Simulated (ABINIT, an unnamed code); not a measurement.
# Quasiparticle gap of PbI2 (P-3m1) in ABINIT, part 2 of 3

Wanted: ground state, empty states, screening and self-energy for PbI2 (P-3m1).

ABINIT 10.8.3; PBE and many-body steps on it, plane waves. Known limits of the many-body steps: not at the basis limit; no spin-orbit coupling; coarse k mesh.

So far. Step 2 (Ground state): The gap is direct, at (0.000, 0.000, 0.500).

**3. Bands along the symmetry lines**

Level of this step: DFT, PBE, plane waves, norm-conserving pseudopotentials (ABINIT).

The cheap functional maps the bands first; the places of the edges decide which points the dearer methods must see.

The input, run.abi:

```
acell 3*1.0 Angstrom
rprim 
  4.554999999978 0.000000000005 0.000000000000
  -2.277499999993 3.944745714217 0.000000000000
  0.000000000000 0.000000000000 6.977000000000
ntypat 2
znucl 82 53
natom 3
typat 1 2 2
xred 
  0.000000000000 0.000000000000 0.000000000000
  0.333333333333 0.666666666667 0.265000000000
  0.666666666667 0.333333333333 0.735000000000
pp_dirpath "pseudos"
pseudos "Pb.upf, I.upf"
ecut 34
iscf -2
irdden 1
kptopt 0
nkpt 39
kpt 
  0.00000000 0.00000000 0.00000000
  0.12500000 0.00000000 0.00000000
  0.25000000 0.00000000 0.00000000
  0.37500000 0.00000000 0.00000000
  0.50000000 0.00000000 0.00000000
  0.45833333 0.08333333 0.00000000
  0.41666666 0.16666666 0.00000000
  0.37500000 0.25000000 0.00000000
  0.33333333 0.33333333 0.00000000
  0.25000000 0.25000000 0.00000000
  0.16666666 0.16666666 0.00000000
  0.08333333 0.08333333 0.00000000
  0.00000000 0.00000000 0.00000000
  0.00000000 0.00000000 0.12500000
  0.00000000 0.00000000 0.25000000
  0.00000000 0.00000000 0.37500000
  0.00000000 0.00000000 0.50000000
  0.12500000 0.00000000 0.50000000
  0.25000000 0.00000000 0.50000000
  0.37500000 0.00000000 0.50000000
  0.50000000 0.00000000 0.50000000
  0.45833333 0.08333333 0.50000000
  0.41666666 0.16666666 0.50000000
  0.37500000 0.25000000 0.50000000
  0.33333333 0.33333333 0.50000000
  0.25000000 0.25000000 0.50000000
  0.16666666 0.16666666 0.50000000
  0.08333333 0.08333333 0.50000000
  0.00000000 0.00000000 0.50000000
  0.50000000 0.00000000 0.50000000
  0.50000000 0.00000000 0.37500000
  0.50000000 0.00000000 0.25000000
  0.50000000 0.00000000 0.12500000
  0.50000000 -0.00000000 0.00000000
  0.33333333 0.33333333 0.50000000
  0.33333333 0.33333333 0.37500000
  0.33333333 0.33333333 0.25000000
  0.33333333 0.33333333 0.12500000
  0.33333333 0.33333333 0.00000000
istwfk *1
nband 43
nbdbuf 2
tolwfr 1e-08
nstep 40
prtwf 0
prtvol 0
indata_prefix "in"
outdata_prefix "out"
tmpdata_prefix "tmp"
```

Run with:

```
OMP_NUM_THREADS=1 mpirun -n 16 abinit run.abi > log
```

Numbers of over 12 decimals in the logs are rounded to 6 here.

The log of the run:

```text
.Version 10.8.3 of ABINIT. v10.8.2 released Aug 2026.

 Symmetries : space group P-3 m 1 (#164); Bravais hP (primitive hexag.)
[... echo of the input left out ...]
== DATASET  1 ==================================================================
-   mpi_nproc: 16, omp_nthreads: 1 (-1 if OMP is not activated)
-    --> not optimal distribution: autoparal keyword recommended in input file <--

--- !DatasetInfo
iteration_state: {dtset: 1, }
dimensions: {natom: 3, nkpt: 39, mband: 43, nsppol: 1, nspinor: 1, nspden: 1, mpw: 8051, }
cutoff_energies: {ecut:  34.0, pawecutdg:  -1.0, }
electrons: {nelect:   7.20000000E+01, charge:   0.00000000E+00, occopt:   1.00000000E+00, tsmear:   1.00000000E-02, }

 Real(R)+Recip(G) space primitive vectors, cartesian coordinates (Bohr,Bohr^-1):
 R(1)=  8.6077025  0.0000000  0.0000000  G(1)=  0.1161750  0.0670737  0.0000000
 R(2)= -4.3038513  7.4544890  0.0000000  G(2)=  0.0000000  0.1341474  0.0000000
 R(3)=  0.0000000  0.0000000 13.1846192  G(3)=  0.0000000  0.0000000  0.0758460
 Unit cell volume ucvol=  8.4600459E+02 bohr^3
 Angles (23,13,12)=  9.00000000E+01  9.00000000E+01  1.20000000E+02 degrees

 getcut: wavevector=  0.0000  0.0000  0.0000  ngfft=  48  48  72
         ecut(hartree)=     34.000   => boxcut(ratio)=   2.08046

--- Pseudopotential description ------------------------------------------------
- Pb Generated using ONCVPSP code by D. R. Hamann
- 82.00000  22.00000  220131                  znucl, zion, pspdat
12 -101130 3 -1 1692                          pspcod,pspxc,lmax,lloc,mmax
     nproj     2     2     2     1
  pspatm : epsatm=   27.21822286
         --- l  ekb(1:nproj) -->
             0   15.655587    1.914583
             1    7.187683    1.168328
             2    3.424574    0.432546
             3    9.337611
 pspatm: atomic psp has been read  and splines computed

- I Generated using ONCVPSP code by D. R. Hamann
- 53.00000  25.00000  220131                  znucl, zion, pspdat
12 -101130 3 -1 1188                          pspcod,pspxc,lmax,lloc,mmax
     nproj     2     2     2     2
  pspatm : epsatm=   25.72445091
         --- l  ekb(1:nproj) -->
[...]
pspatm: atomic psp has been read  and splines computed

--------------------------------------------------------------------------------

================================================================================
 prteigrs : about to open file out_EIG
 Non-SCF case, kpt    1 (  0.00000  0.00000  0.00000), residuals and eigenvalues=
  8.42E-09  7.66E-09  6.80E-09  2.51E-09  5.58E-09  3.16E-09  7.14E-09  3.06E-09
  5.77E-09  5.05E-09  3.40E-09  6.49E-09  7.05E-09  3.28E-09  4.11E-09  2.04E-09
  3.14E-09  1.74E-09  3.01E-09  6.95E-09  1.51E-09  8.29E-09  6.05E-09  8.35E-09
[...]
-6.2912E+00 -6.2912E+00 -4.9634E+00 -4.3330E+00 -4.3329E+00 -4.3326E+00
 -4.3326E+00 -4.3326E+00 -4.3326E+00 -2.8208E+00 -2.8205E+00 -2.8205E+00
[...]
4.4206E-01
 Non-SCF case, kpt    3 (  0.25000  0.00000  0.00000), residuals and eigenvalues=
[...]
4.5211E-01
[...]
Non-SCF case, kpt   38 (  0.33333  0.33333  0.12500), residuals and eigenvalues=
[...]
4.8591E-01
 Non-SCF case, kpt   39 (  0.33333  0.33333  0.00000), residuals and eigenvalues=
[...]
5.3366E-02  5.3366E-02  6.0823E-02  8.6484E-02  8.6484E-02  1.2056E-01
  3.0447E-01  3.0447E-01  3.1484E-01  3.8341E-01  4.1125E-01  4.1125E-01
  4.8422E-01

--- !ResultsGS
iteration_state: {dtset: 1, }
comment   : Summary of ground state results
lattice_vectors:
- [  8.6077025,   0.0000000,   0.0000000, ]
- [ -4.3038513,   7.4544890,   0.0000000, ]
- [  0.0000000,   0.0000000,  13.1846192, ]
lattice_lengths: [   8.60770,    8.60770,   13.18462, ]
lattice_angles: [ 90.000,  90.000, 120.000, ] # degrees, (23, 13, 12)
lattice_volume:   8.4600459E+02
convergence: {deltae:  0.000E+00, res2:  0.000E+00, residm:  9.955E-09, diffor:  0.000E+00, }
etotal    :  -8.34903202E+02
entropy   :   0.00000000E+00
fermie    :   1.45742009E-01
cartesian_stress_tensor: null
pressure_GPa: null
xred      :
- [  0.0000E+00,   0.0000E+00,   0.0000E+00, Pb]
- [  3.3333E-01,   6.6667E-01,   2.6500E-01,  I]
- [  6.6667E-01,   3.3333E-01,   7.3500E-01,  I]
cartesian_forces: null
force_length_stats: {min: null, max: null, mean: null, }

 Integrated electronic density in atomic spheres:
 ------------------------------------------------
 Atom  Sphere_radius  Integrated_density
[...]
================================================================================

 ----iterations are completed or convergence reached----

 Mean square residual over all n,k,spin=   49.701E-10; max=  99.547E-10
 reduced coordinates (array xred) for    3 atoms
[...]
cartesian coordinates (angstrom) at end:
    1      0.000000     0.000000     0.000000
    2     -2.67e-12     2.629830     1.848905
    3      2.277500     1.314915     5.128095
 length scales=  1.889726125908  1.889726125908  1.889726125908 bohr
              =  1.000000000000  1.000000000000  1.000000000000 angstroms
 prteigrs : about to open file out_EIG
 Eigenvalues (hartree) for nkpt=  39  k points:
 kpt#   1, nband= 43, wtk=  1.00000, kpt=  0.0000  0.0000  0.0000 (reduced coord)
[...]
kpt#   2, nband= 43, wtk=  1.00000, kpt=  0.1250  0.0000  0.0000 (reduced coord)
[...]
kpt#   3, nband= 43, wtk=  1.00000, kpt=  0.2500  0.0000  0.0000 (reduced coord)
[...]
kpt#  38, nband= 43, wtk=  1.00000, kpt=  0.3333  0.3333  0.1250 (reduced coord)
[...]
0.41404    0.41404    0.48591
 kpt#  39, nband= 43, wtk=  1.00000, kpt=  0.3333  0.3333  0.0000 (reduced coord)
[...]
-0.44584   -0.44578   -0.44578   -0.27386   -0.27386   -0.12944    0.05337    0.05337
   0.06082    0.08648    0.08648    0.12056    0.30447    0.30447    0.31484    0.38341
   0.41125    0.41125    0.48422

== END DATASET(S) ==============================================================
================================================================================

 -outvars: echo values of variables after computation  --------
            nband          43
             nkpt          39
          spgroup         164
 [... the other variables as echoed above ...]

 Calculation completed.
```

Numbers from this step:

```yaml
gap: 2.234 eV
k_of_the_valence_top: 0, 0, 0.5
k_of_the_conduction_bottom: 0, 0, 0.5
least_direct_gap: 2.234 eV
```

The gap is 2.234 eV, as in the run before at this level.

Electronic bands along the path, in eV, zero at the top of the highest filled band:

```
    point  band 33  band 34  band 35  band 36  band 37  band 38  band 39  band 40
        Γ    -1.02    -0.93    -0.93    -0.71     2.48     3.38     3.38     6.42
        M    -2.08    -1.56    -0.77    -0.38     2.89     3.72     4.76     5.13
        K    -2.31    -1.61    -1.61    -0.69     4.32     4.32     4.60     6.47
        Γ    -1.02    -0.93    -0.93    -0.71     2.48     3.38     3.38     6.42
        A    -1.15    -0.75    -0.75     0.00     2.23     3.20     3.20     6.47
        L    -1.73    -1.34    -1.14    -0.66     3.25     3.77     4.17     5.86
        H    -2.66    -0.77    -0.77    -0.08     3.39     3.39     4.19     7.10
        A    -1.15    -0.75    -0.75     0.00     2.23     3.20     3.20     6.47
jump to L    -1.73    -1.34    -1.14    -0.66     3.25     3.77     4.17     5.86
        M    -2.08    -1.56    -0.77    -0.38     2.89     3.72     4.76     5.13
jump to H    -2.66    -0.77    -0.77    -0.08     3.39     3.39     4.19     7.10
        K    -2.31    -1.61    -1.61    -0.69     4.32     4.32     4.60     6.47
```

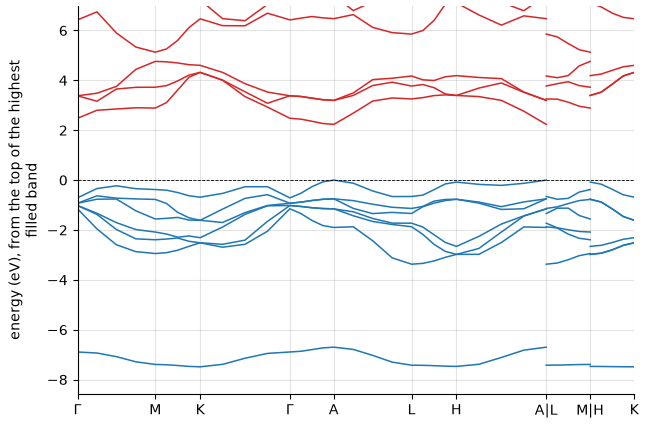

Electronic bands along the path; lines of filled and empty bands in two colours.

**4. Empty states on the mesh, 3×3×2 mesh, 728 bands**

The sums over transitions need many empty states on a uniform mesh; this step solves for them.

The input, run.abi:

```
acell 3*1.0 Angstrom
rprim 
  4.554999999978 0.000000000005 0.000000000000
  -2.277499999993 3.944745714217 0.000000000000
  0.000000000000 0.000000000000 6.977000000000
ntypat 2
znucl 82 53
natom 3
typat 1 2 2
xred 
  0.000000000000 0.000000000000 0.000000000000
  0.333333333333 0.666666666667 0.265000000000
  0.666666666667 0.333333333333 0.735000000000
pp_dirpath "pseudos"
pseudos "Pb.upf, I.upf"
ecut 34
ngkpt 3 3 2
nshiftk 1
shiftk 0 0 0
kptopt 1
chksymbreak 0
iscf -2
irdden 1
istwfk *1
nband 728
nbdbuf 66
tolwfr 1e-09
nstep 60
prtvol 0
indata_prefix "in"
outdata_prefix "out"
tmpdata_prefix "tmp"
```

Run with:

```
OMP_NUM_THREADS=2 mpirun -n 6 abinit run.abi > log
```

The log of the run:

```text
.Version 10.8.3 of ABINIT. v10.8.2 released Aug 2026.

 Symmetries : space group P-3 m 1 (#164); Bravais hP (primitive hexag.)
[... echo of the input left out ...]
== DATASET  1 ==================================================================
-   mpi_nproc: 6, omp_nthreads: 2 (-1 if OMP is not activated)

--- !DatasetInfo
iteration_state: {dtset: 1, }
dimensions: {natom: 3, nkpt: 6, mband: 728, nsppol: 1, nspinor: 1, nspden: 1, mpw: 8051, }
cutoff_energies: {ecut:  34.0, pawecutdg:  -1.0, }
electrons: {nelect:   7.20000000E+01, charge:   0.00000000E+00, occopt:   1.00000000E+00, tsmear:   1.00000000E-02, }

 Real(R)+Recip(G) space primitive vectors, cartesian coordinates (Bohr,Bohr^-1):
 R(1)=  8.6077025  0.0000000  0.0000000  G(1)=  0.1161750  0.0670737  0.0000000
 R(2)= -4.3038513  7.4544890  0.0000000  G(2)=  0.0000000  0.1341474  0.0000000
 R(3)=  0.0000000  0.0000000 13.1846192  G(3)=  0.0000000  0.0000000  0.0758460
 Unit cell volume ucvol=  8.4600459E+02 bohr^3
 Angles (23,13,12)=  9.00000000E+01  9.00000000E+01  1.20000000E+02 degrees

 getcut: wavevector=  0.0000  0.0000  0.0000  ngfft=  48  48  72
         ecut(hartree)=     34.000   => boxcut(ratio)=   2.08046

--- Pseudopotential description ------------------------------------------------
- Pb Generated using ONCVPSP code by D. R. Hamann
- 82.00000  22.00000  220131                  znucl, zion, pspdat
12 -101130 3 -1 1692                          pspcod,pspxc,lmax,lloc,mmax
     nproj     2     2     2     1
  pspatm : epsatm=   27.21822286
         --- l  ekb(1:nproj) -->
             0   15.655587    1.914583
             1    7.187683    1.168328
             2    3.424574    0.432546
             3    9.337611
 pspatm: atomic psp has been read  and splines computed

- I Generated using ONCVPSP code by D. R. Hamann
- 53.00000  25.00000  220131                  znucl, zion, pspdat
12 -101130 3 -1 1188                          pspcod,pspxc,lmax,lloc,mmax
     nproj     2     2     2     2
  pspatm : epsatm=   25.72445091
         --- l  ekb(1:nproj) -->
[...]
pspatm: atomic psp has been read  and splines computed

--------------------------------------------------------------------------------

================================================================================
 prteigrs : about to open file out_EIG
 Non-SCF case, kpt    1 (  0.00000  0.00000  0.00000), residuals and eigenvalues=
  2.82E-10  2.69E-10  3.10E-10  4.49E-10  6.02E-10  5.17E-10  3.85E-10  4.25E-10
  4.24E-10  1.99E-10  1.66E-10  1.68E-10  4.32E-11  7.66E-11  6.51E-10  7.23E-10
  9.75E-10  2.09E-10  4.49E-10  8.66E-10  1.55E-10  7.10E-10  5.07E-11  8.39E-11
[...]
-6.2912E+00 -6.2912E+00 -4.9634E+00 -4.3330E+00 -4.3329E+00 -4.3326E+00
 -4.3326E+00 -4.3326E+00 -4.3326E+00 -2.8208E+00 -2.8205E+00 -2.8205E+00
 -1.4621E+00 -1.4620E+00 -1.4620E+00 -1.4608E+00 -1.4608E+00 -1.4605E+00
[...]
6.4418E+00  6.4510E+00  6.4599E+00  6.4599E+00  6.4671E+00  6.4672E+00
  6.4840E+00  6.5517E+00  6.5554E+00  6.5570E+00  6.5636E+00  6.5653E+00
  6.5693E+00  6.5809E+00
 prteigrs : prtvol=0 or 1, do not print more k-points.

--- !ResultsGS
iteration_state: {dtset: 1, }
comment   : Summary of ground state results
lattice_vectors:
- [  8.6077025,   0.0000000,   0.0000000, ]
- [ -4.3038513,   7.4544890,   0.0000000, ]
- [  0.0000000,   0.0000000,  13.1846192, ]
lattice_lengths: [   8.60770,    8.60770,   13.18462, ]
lattice_angles: [ 90.000,  90.000, 120.000, ] # degrees, (23, 13, 12)
lattice_volume:   8.4600459E+02
convergence: {deltae:  0.000E+00, res2:  0.000E+00, residm:  9.954E-10, diffor:  0.000E+00, }
etotal    :  -8.34903202E+02
entropy   :   0.00000000E+00
fermie    :   1.45742009E-01
cartesian_stress_tensor: null
pressure_GPa: null
xred      :
- [  0.0000E+00,   0.0000E+00,   0.0000E+00, Pb]
- [  3.3333E-01,   6.6667E-01,   2.6500E-01,  I]
- [  6.6667E-01,   3.3333E-01,   7.3500E-01,  I]
cartesian_forces: null
force_length_stats: {min: null, max: null, mean: null, }

 Integrated electronic density in atomic spheres:
 ------------------------------------------------
 Atom  Sphere_radius  Integrated_density
[...]
================================================================================

 ----iterations are completed or convergence reached----

 Mean square residual over all n,k,spin=   35.341E-11; max=  99.537E-11
 reduced coordinates (array xred) for    3 atoms
[...]
0.333333333333      0.666666666667      0.265000000000
       0.666666666667      0.333333333333      0.735000000000

 cartesian coordinates (angstrom) at end:
    1      0.000000     0.000000     0.000000
    2     -2.67e-12     2.629830     1.848905
    3      2.277500     1.314915     5.128095
 length scales=  1.889726125908  1.889726125908  1.889726125908 bohr
              =  1.000000000000  1.000000000000  1.000000000000 angstroms
 prteigrs : about to open file out_EIG
 Eigenvalues (hartree) for nkpt=   6  k points:
 kpt#   1, nband=728, wtk=  0.05556, kpt=  0.0000  0.0000  0.0000 (reduced coord)
[...]
6.43866    6.43866    6.44185    6.45098    6.45990    6.45994    6.46713    6.46721
   6.48401    6.55165    6.55542    6.55702    6.56356    6.56532    6.56930    6.58092
 prteigrs : prtvol=0 or 1, do not print more k-points.

== END DATASET(S) ==============================================================
================================================================================

 -outvars: echo values of variables after computation  --------
            nband         728
             nkpt           6
          spgroup         164
 [... the other variables as echoed above ...]

 Calculation completed.
```

Numbers from this step:

```
gap                                                           : 2.234 eV
k of the valence top                                          : 0, 0, 0.5
k of the conduction bottom                                    : 0, 0, 0.5
least direct gap                                              : 2.234 eV
k points computed                                             : 6
lowest point of the top converged band, above the valence top : 159.3616 eV
```

On this mesh the gap is 2.234 eV.

**5. Screening, 3×3×2 mesh, 662 bands, screening to 272.1 eV**

The RPA dielectric matrix is built and inverted for each q.

This step: RPA screening on PBE, plane waves, norm-conserving pseudopotentials.

Changes to run.abi since step 4:

```diff
@@ -21,10 +21,11 @@
 chksymbreak 0
-iscf -2
-irdden 1
 istwfk *1
-nband 728
-nbdbuf 66
-tolwfr 1e-09
-nstep 60
-prtvol 0
+occopt 1
+irdwfk 1
+optdriver 3
+nband 662
+ecuteps 10
+inclvkb 2
+awtr 1
+symchi 1
 indata_prefix "in"
```

Run with:

```
OMP_NUM_THREADS=1 mpirun -n 16 abinit run.abi > log
```

The log of the run:

```text
.Version 10.8.3 of ABINIT. v10.8.2 released Aug 2026.

 Symmetries : space group P-3 m 1 (#164); Bravais hP (primitive hexag.)
[... echo of the input left out ...]
== DATASET  1 ==================================================================
-   mpi_nproc: 16, omp_nthreads: 1 (-1 if OMP is not activated)

--- !DatasetInfo
iteration_state: {dtset: 1, }
dimensions: {natom: 3, nkpt: 6, mband: 662, nsppol: 1, nspinor: 1, nspden: 1, mpw: 8051, }
cutoff_energies: {ecut:  34.0, pawecutdg:  -1.0, }
electrons: {nelect:   7.20000000E+01, charge:   0.00000000E+00, occopt:   1.00000000E+00, tsmear:   1.00000000E-02, }

 SCREENING: Calculation of the susceptibility and dielectric matrices

 Based on a program developped by R.W. Godby, V. Olevano, G. Onida, and L. Reining.
 Incorporated in ABINIT by V. Olevano, G.-M. Rignanese, and M. Torrent.
.Using double precision arithmetic ; gwpc =  8

[... cell and pseudopotentials left out ...]
--------------------------------------------------------------------------------

 ==== K-mesh for the wavefunctions ====
 Number of points in the irreducible wedge :     6
[... list of points left out ...]
 Together with 12 symmetry operations and time-reversal symmetry
 yields    18 points in the full Brillouin Zone.

 ==== Q-mesh for the screening function ====
 Number of points in the irreducible wedge :     6
[... list of points left out ...]
 Together with 12 symmetry operations and time-reversal symmetry
 yields    18 points in the full Brillouin Zone.

 setmesh: FFT mesh size selected  =    32x   32x   54
          total number of points  =        55296

 vcoul_init : cutoff-mode = AUXILIARY_FUNCTION
 q-points for optical limit:   1
     1)      0.000010    0.000020    0.000030

- screening: taking advantage of time-reversal symmetry
- Maximum band index for partially occupied states nbvw = 36
- Remaining bands to be divided among processors   nbcw = 626
- Number of bands treated by each node ~39

 Number of electrons calculated from density =   72.0000; Expected =   72.0000
 average of density, n =  0.085106
 r_s =    1.4103
 omega_plasma =   28.1407 [eV]

 calculating chi0 at frequencies [eV] :
  1    0.000000E+00    0.000000E+00
  2    0.000000E+00    2.814074E+01

--------------------------------------------------------------------------------
  q-point number  1        q = ( 0.000000, 0.000000, 0.000000) [r.l.u.]
--------------------------------------------------------------------------------
[... chi0 elements left out ...]
 For q-point:  0.000010 0.000020 0.000030
  dielectric constant =   6.0890
  dielectric constant without local fields =   7.5607

  Average fulfillment of the sum rule on Im[epsilon] for q-point    1 :     82.99  [%]
[... wings left out ...]
  q-point number  2        q = ( 0.333333, 0.000000, 0.000000) [r.l.u.]
--------------------------------------------------------------------------------
[... chi0 elements left out ...]
  Average fulfillment of the sum rule on Im[epsilon] for q-point    2 :     84.86  [%]

 [... 4 further q-points ...]
```

Numbers from this step:

* ε∞ with local fields, on this mesh, along the program's q direction: 6.089
* the same without local fields: 7.561
* plasma frequency: 28.14 eV
* plane waves in the screening matrix: 1267

Local fields lower ε∞ by 19 %. On a Γ-centred mesh this coarse the value itself is usually too large, while a short band sum pulls it down.

(Continued in part 3 of 3.)

[Paths, hosts, dates, memory and timing lines, banners, echoed tables and standing remarks are left out of the program output.]

[Logs are printed without paths, hosts, clocks, repeated set-up lines and the standing remarks that a program may print on its own settings, such as how far it seeks lower states.]

[Runs of the session that timed out or met a known fault of the program may be left out.]

[Hosts, paths, dates, database ids (printed as entryN), source tags and the programs' standing remarks are cut or masked in the printed files.]

[G0W0 gaps are taken among the corrected bands and points alone; a level outside them can change the order at an edge.]

[Where the unnamed code stands beside ABINIT at settings called matched, ABINIT's density can come from a denser mesh and the files from another edition; pairs whose starting gaps differed by over 0.03 eV were left out, so agreement reads better than it is.]
